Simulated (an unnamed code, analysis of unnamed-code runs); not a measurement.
# V_Al in AlP (F-43m), charge 0

Wanted: the geometry of V_Al at charge 0 in AlP (F-43m), and the states that it brings. We take a cell of 64 host atoms with 1 Al taken out.

Calculated with the unnamed code; plane-wave PAW DFT, PBE; relaxation and single points of a defect supercell.

**1. The structure**

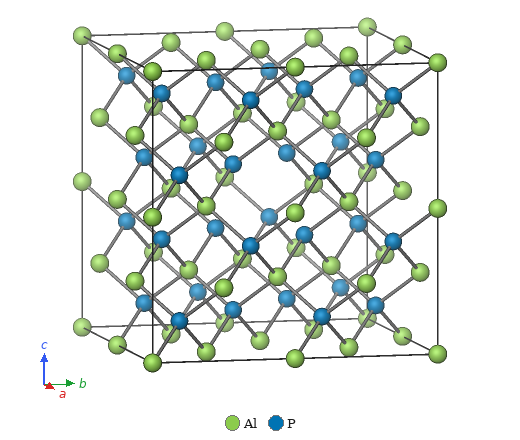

The cell as given, slightly off an axis (aluminium green, phosphorus blue). Bonds to atoms that aren't drawn are left out. Some periodic images of atoms are drawn too.

The cell holds 63 atoms: 31 Al and 32 P. Its edges and angles: a = 11.014 Å, b = 11.014 Å, c = 11.014 Å, α = 90.0°, β = 90.0°, γ = 90.0°. It derives from AlP (space group F-43m). Nearest the centre at fractional (0.500, 0.500, 0.500): P8 at 2.38 Å, P31 at 2.38 Å, P53 at 2.38 Å, P46 at 2.38 Å, Al27 at 3.89 Å, Al28 at 3.89 Å, Al19 at 3.89 Å, Al12 at 3.89 Å.

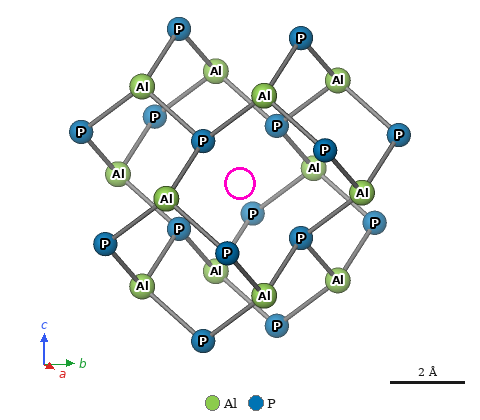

The atoms within 5 Å of the centre. A ring marks the centre wherever it is empty.

As a file:

```xyz
63
Lattice="11.0145 0.0000 0.0000 0.0000 0.0000 -11.0145 0.0000 11.0145 0.0000" Properties=species:S:1:pos:R:3 pbc="T T T"
Al    0.0000    0.0000    0.0000
Al    0.0000    2.7536   -2.7536
Al    2.7536    2.7536    0.0000
Al    2.7536    0.0000   -2.7536
P     1.3768    4.1304   -1.3768
P     1.3768    1.3768   -4.1304
P     4.1304    1.3768   -1.3768
P     4.1304    4.1304   -4.1304
Al    0.0000    5.5072    0.0000
Al    0.0000    8.2608   -2.7536
Al    2.7536    8.2608    0.0000
Al    2.7536    5.5072   -2.7536
P     1.3768    9.6376   -1.3768
P     1.3768    6.8840   -4.1304
P     4.1304    6.8840   -1.3768
P     4.1304    9.6376   -4.1304
Al    0.0000    0.0000   -5.5072
Al    0.0000    2.7536   -8.2608
Al    2.7536    2.7536   -5.5072
Al    2.7536    0.0000   -8.2608
P     1.3768    4.1304   -6.8840
P     1.3768    1.3768   -9.6376
P     4.1304    1.3768   -6.8840
P     4.1304    4.1304   -9.6376
Al    0.0000    5.5072   -5.5072
Al    0.0000    8.2608   -8.2608
Al    2.7536    8.2608   -5.5072
Al    2.7536    5.5072   -8.2608
P     1.3768    9.6376   -6.8840
P     1.3768    6.8840   -9.6376
P     4.1304    6.8840   -6.8840
P     4.1304    9.6376   -9.6376
Al    5.5072    0.0000    0.0000
Al    5.5072    2.7536   -2.7536
Al    8.2608    2.7536    0.0000
Al    8.2608    0.0000   -2.7536
P     6.8840    4.1304   -1.3768
P     6.8840    1.3768   -4.1304
P     9.6376    1.3768   -1.3768
P     9.6376    4.1304   -4.1304
Al    5.5072    5.5072    0.0000
Al    5.5072    8.2608   -2.7536
Al    8.2608    8.2608    0.0000
Al    8.2608    5.5072   -2.7536
P     6.8840    9.6376   -1.3768
P     6.8840    6.8840   -4.1304
P     9.6376    6.8840   -1.3768
P     9.6376    9.6376   -4.1304
Al    5.5072    0.0000   -5.5072
Al    5.5072    2.7536   -8.2608
Al    8.2608    2.7536   -5.5072
Al    8.2608    0.0000   -8.2608
P     6.8840    4.1304   -6.8840
P     6.8840    1.3768   -9.6376
P     9.6376    1.3768   -6.8840
P     9.6376    4.1304   -9.6376
Al    5.5072    8.2608   -8.2608
Al    8.2608    8.2608   -5.5072
Al    8.2608    5.5072   -8.2608
P     6.8840    9.6376   -6.8840
P     6.8840    6.8840   -9.6376
P     9.6376    6.8840   -6.8840
P     9.6376    9.6376   -9.6376
```

The host's dielectric constants go in as inputs: 8.12 for the electrons alone, 10.38 with the ions, from a response run on this crystal (DFPT, PBE) at that run's own cell.

The cell's shortest repeat is 11.0 Å.

Spin is on, and the cell's moment is fixed at 3 μB.

**2. Relaxation, PBE**

Each atom starts 0.05 Å or so off its site in a random direction: a symmetric start keeps its symmetry, and would miss off-centre moves and Jahn–Teller distortions. Forces are taken at the zone centre alone. The moment is locked at 3 μB to get this spin state; other moments, where tried, are runs of their own.

Contents of q0_M3.relax_smeared/input.yaml:

```yaml
crystal:
  lattice:
    - [5.50722538, 0.0, 0.0]
    - [0.0, 0.0, -5.50722538]
    - [0.0, 5.50722538, 0.0]
  atoms:
    - { symbol: Al, position: [0.0, 0.0, 0.0] }
    - { symbol: Al, position: [0.0, 0.5, 0.5] }
    - { symbol: Al, position: [0.5, 0.0, 0.5] }
    - { symbol: Al, position: [0.5, 0.5, 0.0] }
    - { symbol: P, position: [0.25, 0.25, 0.75] }
    - { symbol: P, position: [0.25, 0.75, 0.25] }
    - { symbol: P, position: [0.75, 0.25, 0.25] }
    - { symbol: P, position: [0.75, 0.75, 0.75] }
  supercell: [2, 2, 2]
  defects: [{ vacancy: 56 }]
basis:
  ecutwfc: 420
  xc_grid: 2
hamiltonian:
  xc: pbe
kpoints:
  mp_grid: { grid: [1, 1, 1] }
magnetization:
  spin_polarized: true
  initial_magnetization: 3
  spin_locking: { lock_magnetization: hard }
scf:
  occupations: { method: fermi_dirac, width: 0.01 }
  max_iter: 100
output:
  forces: true
  charged_corrections: { epsilon: 8.12, static_epsilon: 10.38 }
relax:
  f_tol: 0.01
  max_steps: 80
  random_displacement: { amplitude: 0.05, seed: 2784 }
checkpoint:
  write: "../q0_M3.relax_smeared.run"
  compress: false
  write_wavefunctions: true
  write_every: 100000
```

Run with:

```
dft run input.yaml --threads 4 --pin off --max-ram 7536MiB --backend cpu --events-out ev --progress --plain --runs-dir out
```

Numbers of over 12 decimals in the logs are rounded to 6 here.

Output:

```text
[... repeated set-up lines and file paths are left out, and long positions are rounded to six places ...]
Engine: dft, aarch64-unknown-linux-gnu
Pseudopotentials: kind: paw
Pseudopotential: Al, paw, valence charge 3, recommended cutoff 420 eV (normal), Al.paw
Pseudopotential: P, paw, valence charge 5, recommended cutoff 420 eV (normal), P.paw
Functional definition: PBE
  parameter kappa = 0.804
  parameter beta = 0.066725
  exchange = pbe_x(kappa = kappa, mu = beta*pi^2/3)
  correlation = pbe_c(beta = beta)
Crystal: 63 atoms, lattice volume = 1336.253 Å³
Basis set: ecut = 420 eV, 26001 PW (Γ), exchange–correlation on 150×150×150 points (8 copies of the dense FFT grid, shifted against one another)
Bands: 191, of which v1, the nominal top of the filled ones, is band 127 counted from 1 (126 counted from 0)
Symmetry: 1 space group operations
k-points: 1
Non-local potential: Al, projectors of the file, l = 0: 2, l = 1: 2, l = 2: 1
Non-local potential: P, projectors of the file, l = 0: 2, l = 1: 2, l = 2: 2
PAW form: soft (Blöchl's): semilocal exchange-correlation on the pseudo side does not see the compensation charge
PAW one-centre angular grid: Al, 110 points (default); XC on 64 Gauss nodes
PAW one-centre angular grid: P, 110 points (default); XC on 64 Gauss nodes
Initial density: superposition of atomic densities (chi_scale 0.1, normalization cell)
Starting moments: Σ|m| = 3 μB on 63 of 63 sites
Initial wavefunctions: pseudopotential atomic-orbital guess
Functional: x = pbe(κ = 0.804, μ = 0.219515), c = pbe(β = 0.066725)
SCF iter   1: F=—  HF=-40886.665806 eV  |F-HF|=—  |Δ(HF+E_count)|=         —  Δρ=2.37e-2 (↑2.36e-2 ↓2.37e-2)  dr2=4.07e1  dr2_m=2.47e-1  M=3.000 μB ∫|m|=3.005 μB  β_m=0.30  ethr=3.10e-3  ⟨swp⟩=9.0  Hψ=2125  notcnv=0  defer=68
preconditioner: auto → Resta (q_TF=auto, 2.067 Å⁻¹)  ε∞=4.5  [insulator: Δε(μ)=0.717 eV  Ē_g=8.670 eV  σ=0.010 eV  W_gap=1.00  n_scr=202 (ndim 8)  ℏωp=16.2 eV  f_vac=0.000  D(μ)=0.00/eV (n_scr^D=0)  ε∞_Penn≈4.5]
spin=Collinear: Resta preconditioning applied to the charge; magnetization (m = ρ↑ − ρ↓) channel mixes plain (no charge-response kernel on spin).
SCF iter   2: F=—  HF=-40880.474049 eV  |F-HF|=—  |Δ(HF+E_count)|=    6.19e0  Δρ=1.68e-2 (↑1.68e-2 ↓1.68e-2)  dr2=1.89e1  dr2_m=1.24e-1  M=3.000 μB ∫|m|=3.008 μB  β_m=0.62  ethr=3.10e-3  ⟨swp⟩=2.0  Hψ=591  notcnv=0  defer=117
SCF iter   3: F=—  HF=-40876.041876 eV  |F-HF|=—  |Δ(HF+E_count)|=    4.43e0  Δρ=2.84e-3 (↑2.74e-3 ↓2.84e-3)  dr2=3.74e-1  dr2_m=4.36e-3  M=3.000 μB ∫|m|=3.142 μB  β_m=0.78  ethr=3.10e-3  ⟨swp⟩=3.0  Hψ=539  notcnv=0  defer=117
SCF iter   4: F=—  HF=-40876.143080 eV  |F-HF|=—  |Δ(HF+E_count)|=   1.01e-1  Δρ=5.17e-4 (↑5.17e-4 ↓5.05e-4)  dr2=3.18e-2  dr2_m=8.05e-5  M=3.000 μB ∫|m|=3.197 μB  β_m=0.81  ethr=1.48e-4  ⟨swp⟩=2.5  Hψ=596  notcnv=0  defer=117
SCF iter   5: F=—  HF=-40876.156796 eV  |F-HF|=—  |Δ(HF+E_count)|=   1.37e-2  Δρ=2.33e-4 (↑2.23e-4 ↓2.33e-4)  dr2=5.46e-3  dr2_m=1.78e-5  M=3.000 μB ∫|m|=3.208 μB  β_m=0.90  ethr=1.26e-5  ⟨swp⟩=3.0  Hψ=495  notcnv=0  defer=117
SCF iter   6: F=—  HF=-40876.161340 eV  |F-HF|=—  |Δ(HF+E_count)|=   4.54e-3  Δρ=7.35e-5 (↑7.07e-5 ↓7.35e-5)  dr2=4.18e-4  dr2_m=3.98e-7  M=3.000 μB ∫|m|=3.209 μB  β_m=0.95  ethr=2.16e-6  ⟨swp⟩=2.5  Hψ=467  notcnv=0  defer=117
SCF iter   7: F=—  HF=-40876.161159 eV  |F-HF|=—  |Δ(HF+E_count)|=   1.82e-4  Δρ=1.63e-5 (↑1.53e-5 ↓1.63e-5)  dr2=3.23e-5  dr2_m=7.97e-8  M=3.000 μB ∫|m|=3.210 μB  β_m=0.87  ethr=1.65e-7  ⟨swp⟩=2.0  Hψ=581  notcnv=0  defer=117
SCF iter   8: F=-40876.161168 eV  HF=-40876.161168 eV  |F-HF|=4.82e-7  |Δ(HF+E_count)|=   9.15e-6  Δρ=3.68e-6 (↑3.39e-6 ↓3.68e-6)  dr2=1.29e-6  dr2_m=1.04e-8  M=3.000 μB ∫|m|=3.210 μB  ethr=9.88e-10  ⟨swp⟩=3.0  Hψ=1308  notcnv=0
SCF 1 converged in 8 iterations: F = -40876.161168 eV  dr2 = 1.29e-6
  greatest PAW one-centre occupation: 0.800 electrons in one spin orbital (limit 2), on the P atom at site 45 (counted from 0), in its partial waves of l = 0
relax step   1: F+E_penalty+E_count = -40876.16116828 eV  Δ(F+E_penalty+E_count) = +0.000e0 eV  max|allowed force component| = 9.260e-1 eV/Å  Δτ_max = 0.0000 Å  (8 SCF iters, dr2 threshold 2.50e-6 eV, accepted)
[... the SCF cycles and remarks between the steps are left out from here to the last step ...]
relax step   2: F+E_penalty+E_count = -40876.85310502 eV  Δ(F+E_penalty+E_count) = -6.919e-1 eV  max|allowed force component| = 3.092e-1 eV/Å  Δτ_max = 0.0659 Å  (6 SCF iters, dr2 threshold 5.36e-5 eV, accepted)
relax step   3: F+E_penalty+E_count = -40876.92463122 eV  Δ(F+E_penalty+E_count) = -7.153e-2 eV  max|allowed force component| = 5.788e-2 eV/Å  Δτ_max = 0.0846 Å  (6 SCF iters, dr2 threshold 5.98e-6 eV, accepted)
relax step   4: F+E_penalty+E_count = -40876.93199151 eV  Δ(F+E_penalty+E_count) = -7.360e-3 eV  max|allowed force component| = 1.616e-2 eV/Å  Δτ_max = 0.0387 Å  (6 SCF iters, dr2 threshold 2.09e-7 eV, accepted)
SCF iter   1: F=—  HF=-40876.932818 eV  |F-HF|=—  |Δ(HF+E_count)|=         —  Δρ=3.71e-5 (↑3.65e-5 ↓3.71e-5)  dr2=1.37e-4  dr2_m=1.18e-6  M=3.000 μB ∫|m|=3.213 μB  β_m=0.30  ethr=3.27e-7  ⟨swp⟩=4.5  Hψ=890  notcnv=0  defer=117
SCF iter   2: F=—  HF=-40876.932794 eV  |F-HF|=—  |Δ(HF+E_count)|=   2.33e-5  Δρ=2.60e-5 (↑2.59e-5 ↓2.60e-5)  dr2=5.60e-5  dr2_m=6.04e-7  M=3.000 μB ∫|m|=3.213 μB  β_m=0.59  ethr=5.41e-8  ⟨swp⟩=1.5  Hψ=441  notcnv=0  defer=117
SCF iter   3: F=—  HF=-40876.932195 eV  |F-HF|=—  |Δ(HF+E_count)|=   6.00e-4  Δρ=6.30e-6 (↑6.05e-6 ↓6.30e-6)  dr2=3.11e-6  dr2_m=4.63e-8  M=3.000 μB ∫|m|=3.213 μB  β_m=0.78  ethr=2.21e-8  ⟨swp⟩=2.0  Hψ=423  notcnv=0  defer=117
SCF iter   4: F=—  HF=-40876.932194 eV  |F-HF|=—  |Δ(HF+E_count)|=   4.04e-8  Δρ=1.37e-6 (↑1.37e-6 ↓1.36e-6)  dr2=2.86e-7  dr2_m=2.95e-9  M=3.000 μB ∫|m|=3.213 μB  β_m=0.78  ethr=1.23e-9  ⟨swp⟩=2.0  Hψ=497  notcnv=0  defer=117
SCF iter   5: F=-40876.932194 eV  HF=-40876.932194 eV  |F-HF|=6.32e-9  |Δ(HF+E_count)|=   2.41e-9  Δρ=6.63e-7 (↑5.70e-7 ↓6.63e-7)  dr2=2.90e-8  dr2_m=5.89e-10  M=3.000 μB ∫|m|=3.213 μB  ethr=3.95e-11  ⟨swp⟩=4.5  Hψ=1041  notcnv=0
SCF 5 converged in 5 iterations: F = -40876.932194 eV  dr2 = 2.90e-8
relax step   5: F+E_penalty+E_count = -40876.93219450 eV  Δ(F+E_penalty+E_count) = -2.030e-4 eV  max|allowed force component| = 7.673e-4 eV/Å  Δτ_max = 0.0017 Å  (5 SCF iters, accepted)
NSCF: frozen V_eff on 1 k-points
the band table was solved once a step of the walk had ended and its energy, with any forces and stress, was formed, with the checks that follow a solve (2417 applications of the Hamiltonian). They found nothing against the state; [...]
SCF converged after 5 iterations
Magnetization: 3.0000 μB (128.0000 up, 125.0000 down)
Absolute magnetization: 3.2175 μB (∫|ρ↑−ρ↓|, with the PAW one-centre terms)
Spin contamination: 0.0118 ħ² per cell (⟨S²⟩ above its minimum at these occupations)
Per-site moments (μB) at R_I (Å): [(0.000275695, 0.983244), (-0.000607929, 0.981810), (-0.000608091, 0.981808), [... 60 left out ...]
Free energy (F): -40876.932194 eV
Harris-Foulkes:  -40876.932194 eV  (|F-HF|=6.32e-9)
Internal energy: -40876.932194 eV  (E = F + TS)
E sigma→0 (E₀):  -40876.932194 eV
Fermi energy:    5.052077 (↑ 5.564125, ↓ 4.939506) eV
--- Per-component energies (eV) ---
  E_band       = 78.051081
  E_kinetic    = 2962.338678
  E_local      = -2786.215414  (includes V_loc(G=0)·N_el)
  E_nonlocal   = 1409.914992
  E_hartree    = 844.409291
  E_xc         = -3198.942660
  E_vxc        = -2839.022059  (∫ρ·V_xc dr)
  E_paw        = -32711.221171  (= ΣΔE_a)
  E_vpaw       = -357.783613  (= ΣTr[D̂ρ^β])
  E_aug_tail   = 0.000032  (compensation charges beyond the density's cutoff)
  E_ewald      = -7397.215942
  E_smearing   = -0.000000  (= −TS)
  E_closure    = -0.000000  (closes the sum)
  Σ components = -40876.932194   (vs F -40876.932194, Δ=0.00e0)
--- Forces (eV/Å), atoms counted from 1 ---
  atom   1  Al    -0.00004760    -0.00012234    -0.00008080
  atom   2  Al    -0.00033080    -0.00005994    -0.00008777
  [... 5 atoms left out ...]
  atom   8  P      0.00021575     0.00016856    -0.00029517
  [... 3 atoms left out ...]
  atom  12  Al     0.00004008    -0.00023162    -0.00017090
  [... 6 atoms left out ...]
  atom  19  Al     0.00003005     0.00016227     0.00076739
  [... 7 atoms left out ...]
  atom  27  Al     0.00004659    -0.00014115    -0.00026660
  atom  28  Al     0.00004996     0.00071045     0.00007585
  [... 2 atoms left out ...]
  atom  31  P      0.00020141    -0.00029145     0.00027881
  [... 12 atoms left out ...]
  atom  44  Al     0.00003709    -0.00005172     0.00007056
  [... 1 atom left out ...]
  atom  46  P      0.00008723     0.00012974     0.00019698
  [... 3 atoms left out ...]
  atom  50  Al     0.00052959     0.00000784     0.00001436
  [... 2 atoms left out ...]
  atom  53  P     -0.00017190     0.00004622     0.00006469
  [... 10 atoms left out ...]
  max |Σ_I F_I| component: 1.01e-5 eV/Å
--- Band table (eV) ---
  k-point 0 ↑: bands = ["-6.6884", "-5.8567", "-5.8567", "-5.8553", [... 183 left out ...] "10.6528", "10.6601", "10.6601", "10.6602"]
  k-point 0 ↓: bands = ["-6.6507", "-5.8332", "-5.8332", "-5.8091", [... 183 left out ...] "10.6730", "10.6735", "10.6735", "10.6735"]
--- Relaxed structure (5 steps of the walk, 5 accepted, 0 SCFs on fresh bases) ---
  F+E_penalty+E_count = -40876.93219450 eV   max|allowed force component| = 7.673e-4 eV/Å
  atoms:
    - { symbol: Al, position: [0.000165, 0.000253, 0.000540] }
    - { symbol: Al, position: [0.000203, 0.250305, 0.250598] }
    [... 5 atoms left out ...]
    - { symbol: P, position: [0.372150, 0.372239, 0.372522] }
    [... 3 atoms left out ...]
    - { symbol: Al, position: [0.250902, 0.250982, 0.501320] }
    [... 6 atoms left out ...]
    - { symbol: Al, position: [0.250900, 0.501043, 0.251270] }
    [... 7 atoms left out ...]
    - { symbol: Al, position: [0.250899, 0.499473, 0.749809] }
    - { symbol: Al, position: [0.250896, 0.749526, 0.499752] }
    [... 2 atoms left out ...]
    - { symbol: P, position: [0.372147, 0.628274, 0.628555] }
    [... 12 atoms left out ...]
    - { symbol: Al, position: [0.749422, 0.250999, 0.499763] }
    [... 1 atom left out ...]
    - { symbol: P, position: [0.628148, 0.372274, 0.628520] }
    [... 3 atoms left out ...]
    - { symbol: Al, position: [0.499384, 0.749518, 0.251275] }
    [... 2 atoms left out ...]
    - { symbol: P, position: [0.628166, 0.628257, 0.372538] }
    [... 10 atoms left out ...]
```

It took 44 s on 4 threads of Arm Neoverse V2, shared host; peak memory 1.7 GiB.

Relaxation path:

```
step  energy less that of the first step (eV)  largest force component (eV/Å)
   1                                   0.0000                          0.9260
   2                                  -0.6919                          0.3092
   3                                  -0.7635                          0.0579
   4                                  -0.7708                          0.0162
   5                                  -0.7710                          0.0008
```

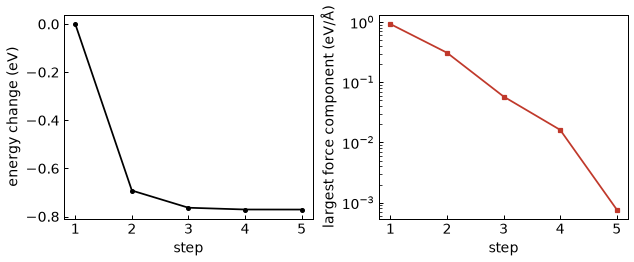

Energy and largest force along the relaxation.

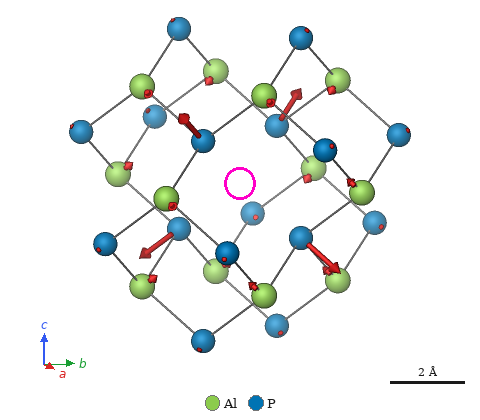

Displacements in the relaxation from the typed sites near the centre, exaggerated, the mean shift taken out; the longest in the cell stands for 0.06 Å. A ring marks the centre wherever it is empty.

The atoms that moved most (Å, from the sites as typed, ahead of the random displacement, the mean shift of all atoms taken out):

```
atom      dx      dy      dz  length
 P31  -0.033   0.033  -0.033   0.058
  P8  -0.033  -0.033   0.033   0.058
 P53   0.033  -0.033  -0.033   0.057
 P46   0.033   0.033   0.033   0.057
Al44  -0.008  -0.009  -0.008   0.014
Al19   0.008   0.008  -0.009   0.014
Al58  -0.008  -0.008  -0.008   0.014
Al50  -0.009   0.008   0.008   0.014
```

The largest force component ends at 0.0008 eV/Å, within the tolerance of 0.01 eV/Å. The energy fell by 0.77 eV, counted from the randomly displaced start.

Neighbours of the ideal centre at the end:

```
atom  distance (Å)
  P8         2.436
 P53         2.441
 P46         2.444
 P31         2.446
Al34         3.877
Al19         3.877
Al12         3.880
Al51         3.880
Al50         3.881
Al44         3.882
Al28         3.884
Al42         3.885
Al27         3.886
Al59         3.886
Al58         3.888
Al57         3.889
```

(Part 1 of 2 ends here.)

[Logs are printed without paths, hosts, clocks, repeated set-up lines and the standing remarks that a program may print on its own settings, such as how far it seeks lower states.]

[Hosts, paths, dates, database ids (printed as entryN), source tags and the programs' standing remarks are cut or masked in the printed files.]

[A defect's name tells the site on which it was built; relaxed atoms can leave that site.]

[For some hosts the program warned that the k-mesh of the response run may be too coarse for force constants and the static dielectric constant; such warnings are not shown here.]
